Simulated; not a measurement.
# CH₃B₂FO: single points with varied inputs, part 2 of 2

Gaussian basis; the settings change from run to run. Earlier steps stand in the parts before.

## Step 7: B2GP-PLYP/aug-cc-pVDZ

Set apart from the defaults: unrestricted orbitals.

Input file in.yaml:

```yaml
crystal:
  periodic: [false, false, false]
  atoms:
    - {symbol: F, position_ang: [-1.547422, 1.626524, -0.572671]}
    - {symbol: B, position_ang: [-0.691676, 0.647375, -0.402485]}
    - {symbol: C, position_ang: [0.487323, 0.296328, 0.572929]}
    - {symbol: B, position_ang: [0.217399, -1.029782, -0.245655]}
    - {symbol: O, position_ang: [-0.720501, -0.529829, -1.148264]}
    - {symbol: H, position_ang: [1.436411, 0.775379, 0.317681]}
    - {symbol: H, position_ang: [0.353850, 0.329411, 1.652864]}
    - {symbol: H, position_ang: [0.556715, -2.172508, -0.230099]}
basis:
  gaussian: {orbitals: aug-cc-pVDZ}
magnetization: {spin_polarized: true, initial_magnetization: 0}
hamiltonian: {xc: {name: B2GP-PLYP}}
```

Run with:

```bash
> dft run in.yaml --threads 2 --pin off --events-out ev --progress --plain --max-ram 4352MiB
```

Standard output:

```text
Functional definition: B2GP-PLYP
  name "B2GP-PLYP"
  cite "Karton, Tarnopolsky, Lamère, Schatz & Martin, J. Phys. Chem. A 112, 12868 (2008) doi:10.1021/jp801805p"
  cite "Becke, Phys. Rev. A 38, 3098 (1988) doi:10.1103/PhysRevA.38.3098"
  cite "Lee, Yang & Parr, Phys. Rev. B 37, 785 (1988) doi:10.1103/PhysRevB.37.785"
  parameter a = 0.65
  parameter c = 0.36
  exchange = (1 - a)*b88_x + a*exact_x
  correlation = (1 - c)*lyp_c + c*(mp2_os + mp2_ss)
1376 factors; integrals over basis functions are off by at most 6.1e-4 eV
mean field evaluation 1: about -7185.1421 eV, gradient 3.7e1 eV
mean field evaluation 2: about -7185.1395 eV, gradient 3.7e1 eV
mean field evaluation 4: about -7190.6844 eV, gradient 4.3e0 eV
mean field evaluation 8: about -7190.7574 eV, gradient 8.8e-2 eV
mean field evaluation 16: about -7190.7574 eV, gradient 1.6e-5 eV
mean field -7190.75739901 eV, -264.2554603434 hartree, gradient 3.7e-6 eV, S^2 0.000000; 0 other end points of the search recorded, 0 dependent functions left out
5 core orbitals not correlated: weight in the atoms' cores, before any rotation towards them, 1.000 or more for the frozen orbitals, at most 0.000 for the correlated occupied ones
reference -7190.75754186 eV, -264.2554655929 hartree; 13, 13 occupied and 124, 124 virtual orbitals, 1376 factors
second order -21.72089548 eV of doubles, -0.00000000 eV of singles
Total energy: -7198.57706424 eV, -264.5428277399 hartree
```

It took 6.5 s on 2 threads of Arm Neoverse V1, shared host; peak memory 0.38 GiB.

⟨S²⟩ 0.000.

## Step 8: r2SCAN50/cc-pVTZ-DK

This run has atoms shaken by 0.08 Å, D3(BJ) with three-body dispersion.

Input file in.yaml:

```yaml
crystal:
  periodic: [false, false, false]
  atoms:
    - {symbol: F, position_ang: [-1.507451, 1.502002, -0.484628]}
    - {symbol: B, position_ang: [-0.686698, 0.698994, -0.376636]}
    - {symbol: C, position_ang: [0.503223, 0.282287, 0.564608]}
    - {symbol: B, position_ang: [0.252764, -0.864772, -0.284217]}
    - {symbol: O, position_ang: [-0.624354, -0.520819, -1.175394]}
    - {symbol: H, position_ang: [1.468619, 0.842858, 0.389573]}
    - {symbol: H, position_ang: [0.309318, 0.378248, 1.696450]}
    - {symbol: H, position_ang: [0.625546, -2.248587, -0.131978]}
basis:
  gaussian: {orbitals: cc-pVTZ-DK}
hamiltonian: {xc: {name: r2SCAN50}, dispersion: d3bjatm}
output: {forces: true}
```

Same command.

Standard output:

```text
Functional definition: r2SCAN50
  name "r2SCAN50"
  cite "Bursch, Neugebauer, Ehlert & Grimme, J. Chem. Phys. 156, 134105 (2022) doi:10.1063/5.0086040"
  cite "Furness, Kaplan, Ning, Perdew & Sun, J. Phys. Chem. Lett. 11, 8208 (2020) doi:10.1021/acs.jpclett.0c02405"
  cite "Furness, Kaplan, Ning, Perdew & Sun, J. Phys. Chem. Lett. 11, 9248 (2020) doi:10.1021/acs.jpclett.0c03077"
  parent r2scan
  parameter a = 0.5
  parameter k0 = 0.174
  parameter k1 = 0.065
  parameter a1 = 4.9479
  exchange = (1 - a)*r2scan_x(k0 = k0, k1 = k1, a1 = a1) + a*exact_x
  correlation = r2scan_c
1211 factors; their error is unknown
mean field evaluation 1: about -7200.7084 eV, gradient 5.4e1 eV
mean field evaluation 2: about -7201.8122 eV, gradient 4.9e1 eV
mean field evaluation 4: about -7205.9866 eV, gradient 2.1e0 eV
mean field evaluation 8: about -7205.9992 eV, gradient 4.8e-2 eV
mean field evaluation 16: about -7206.0145 eV, gradient 9.4e-5 eV
mean field -7206.01451515 eV, -264.8161490198 hartree, gradient 7.7e-6 eV, S^2 0.000000; 0 other end points of the search recorded, 0 dependent functions left out
the calculation of the forces begins
reference -7206.01452178 eV, -264.8161492634 hartree; 18, 18 occupied and 174, 174 virtual orbitals, 1211 factors
Total energy: -7206.05676787 eV, -264.8177017783 hartree
Relativity: scalar
Atom 0 at    -1.507451     1.502002    -0.484628 Å, force    -7.612186     7.533210    -0.987777 eV/Å
Atom 1 at    -0.686698     0.698994    -0.376636 Å, force     7.442762    -8.142648     0.131619 eV/Å
Atom 2 at     0.503223     0.282287     0.564608 Å, force     1.134341     4.740636     3.593389 eV/Å
Atom 3 at     0.252764    -0.864772    -0.284217 Å, force     2.428853    -8.381526     0.970422 eV/Å
Atom 4 at    -0.624354    -0.520819    -1.175394 Å, force    -1.854381     2.506174    -1.164268 eV/Å
Atom 5 at     1.468619     0.842858     0.389573 Å, force    -1.225361    -0.753368     0.015451 eV/Å
Atom 6 at     0.309318     0.378248     1.696450 Å, force     0.368515    -0.638972    -2.062968 eV/Å
Atom 7 at     0.625546    -2.248587    -0.131978 Å, force    -0.682542     3.136494    -0.495868 eV/Å
Dipole moment:     0.071336     0.411490     0.211156 e Å
```

Run time: 6.5 s. Hardware: 2 threads of Arm Neoverse V1, shared host; peak memory 0.45 GiB.

Largest force 11.032 eV/Å, dipole 2.25 D.

## Step 9: PBE0-DH/6-31++G**

Options: multiplicity 3, a grid of angular degree 23.

Input file in.yaml:

```yaml
crystal:
  periodic: [false, false, false]
  atoms:
    - {symbol: F, position_ang: [-1.547422, 1.626524, -0.572671]}
    - {symbol: B, position_ang: [-0.691676, 0.647375, -0.402485]}
    - {symbol: C, position_ang: [0.487323, 0.296328, 0.572929]}
    - {symbol: B, position_ang: [0.217399, -1.029782, -0.245655]}
    - {symbol: O, position_ang: [-0.720501, -0.529829, -1.148264]}
    - {symbol: H, position_ang: [1.436411, 0.775379, 0.317681]}
    - {symbol: H, position_ang: [0.353850, 0.329411, 1.652864]}
    - {symbol: H, position_ang: [0.556715, -2.172508, -0.230099]}
basis:
  gaussian: {orbitals: "6-31++G**", final_grid: {core_spheres: 8, valence_spheres: 7, degree: 23}}
magnetization: {spin_polarized: true, initial_magnetization: 2}
hamiltonian: {xc: {name: PBE0-DH}}
output: {forces: true}
```

Same command.

Standard output:

```text
Functional definition: PBE0-DH
  name "PBE0-DH"
  cite "Brémond & Adamo, J. Chem. Phys. 135, 024106 (2011) doi:10.1063/1.3604569"
  cite "Perdew, Burke & Ernzerhof, Phys. Rev. Lett. 77, 3865 (1996) doi:10.1103/PhysRevLett.77.3865"
  parameter a = 1/2
  parameter c = 1/8
  exchange = (1 - a)*pbe_x + a*exact_x
  correlation = (1 - c)*pbe_c + c*(mp2_os + mp2_ss)
983 factors; integrals over basis functions are off by at most 1.3e-3 eV
mean field evaluation 1: about -7182.7458 eV, gradient 3.8e1 eV
mean field evaluation 2: about -7182.7871 eV, gradient 3.8e1 eV
mean field evaluation 4: about -7188.7262 eV, gradient 7.5e0 eV
mean field evaluation 8: about -7188.9859 eV, gradient 5.6e-1 eV
mean field evaluation 16: about -7188.9990 eV, gradient 4.2e-3 eV
mean field evaluation 32: about -7187.8410 eV, gradient 8.8e0 eV
mean field -7188.99902579 eV, -264.1908413191 hartree, gradient 9.5e-6 eV, S^2 2.007428; 2 other end points of the search recorded, 0 dependent functions left out
5 core orbitals not correlated: weight in the atoms' cores, before any rotation towards them, 1.000 or more for the frozen orbitals, at most 0.000 for the correlated occupied ones
reference -7188.99907401 eV, -264.1908430912 hartree; 14, 12 occupied and 94, 96 virtual orbitals, 983 factors
second order -21.79061096 eV of doubles, -0.00000000 eV of singles
the calculation of the forces begins
Total energy: -7191.72290038 eV, -264.2909418640 hartree
Atom 0 at    -1.547422     1.626524    -0.572671 Å, force     0.362228     0.459531     0.407324 eV/Å
Atom 1 at    -0.691676     0.647375    -0.402485 Å, force    -0.639744    -3.157594    -2.070087 eV/Å
Atom 2 at     0.487323     0.296328     0.572929 Å, force     1.659303     3.454357     2.920975 eV/Å
Atom 3 at     0.217399    -1.029782    -0.245655 Å, force    -0.990958    -2.605569    -2.142996 eV/Å
Atom 4 at    -0.720501    -0.529829    -1.148264 Å, force    -1.368132     2.274898    -0.209466 eV/Å
Atom 5 at     1.436411     0.775379     0.317681 Å, force     0.173359    -0.062234     0.122534 eV/Å
Atom 6 at     0.353850     0.329411     1.652864 Å, force    -0.035904    -0.251211     0.046291 eV/Å
Atom 7 at     0.556715    -2.172508    -0.230099 Å, force     0.839847    -0.112177     0.925424 eV/Å
Dipole moment:     0.328580     0.357973     0.456283 e Å
```

Wall time 8.5 s (2 threads of Arm Neoverse V1, shared host); peak memory 0.4 GiB.

Largest force 4.819 eV/Å, dipole 3.20 D, ⟨S²⟩ 2.007.

## Step 10: All runs side by side

| level | charge | multiplicity | geometry | functions | energy (eV) | time |
| --- | --- | --- | --- | --- | --- | --- |
| PBE0/6-31G* | 0 | 1 | shaken | 81 | -7197.584 | 0.65 s |
| wPBEh/def2-mTZVPP | 0 | 3 | relaxed | 120 | -7195.510 | 13 s |
| r2SCAN50/aug-cc-pVTZ | 0 | 1 | shaken | 299 | -7207.487 | 15 s |
| r2SCAN0/cc-pVTZ | 0 | 3 | relaxed | 192 | -7198.451 | 11 s |
| SVWN5/def2-TZVPP | 0 | 1 | relaxed | 197 | -7151.917 | 1.8 s |
| B2GP-PLYP/aug-cc-pVDZ | 0 | 1 | relaxed | 142 | -7198.577 | 6.5 s |
| r2SCAN50/cc-pVTZ-DK | 0 | 1 | shaken | 192 | -7206.057 | 6.5 s |
| PBE0-DH/6-31++G** | 0 | 3 | relaxed | 113 | -7191.723 | 8.5 s |

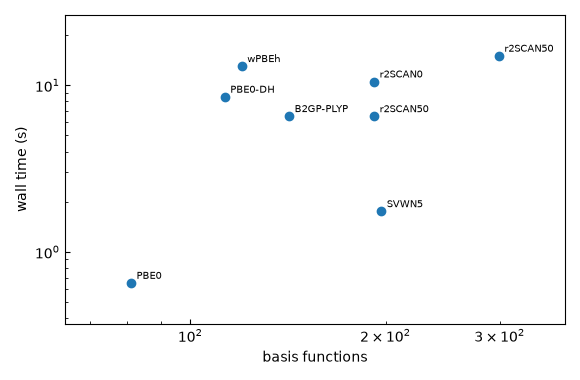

Wall time against the number of basis functions (shared host).

## Step 11: Summary of results

What follows sums up all 2 parts.

| quantity | value |
| --- | --- |
| runs | 8 |
| quickest | PBE0/6-31G*, 0.65 s |
| slowest | r2SCAN50/aug-cc-pVTZ, 15 s |
| spread of total energies, same state and geometry | 46.7 eV |

Run time spans a factor of 23, from PBE0/6-31G* to r2SCAN50/aug-cc-pVTZ. The jobs differ in tasks and options as well as level. Total energies at one charge and spin differ by 47 eV between levels, so only differences within one level mean anything. At the PBE0-D4/def2-TZVP geometry and in the same state, runs without warnings or point charges leave forces up to 0.64 eV/Å (SVWN5/def2-TZVPP), against 11.0 eV/Å where the atoms were moved.
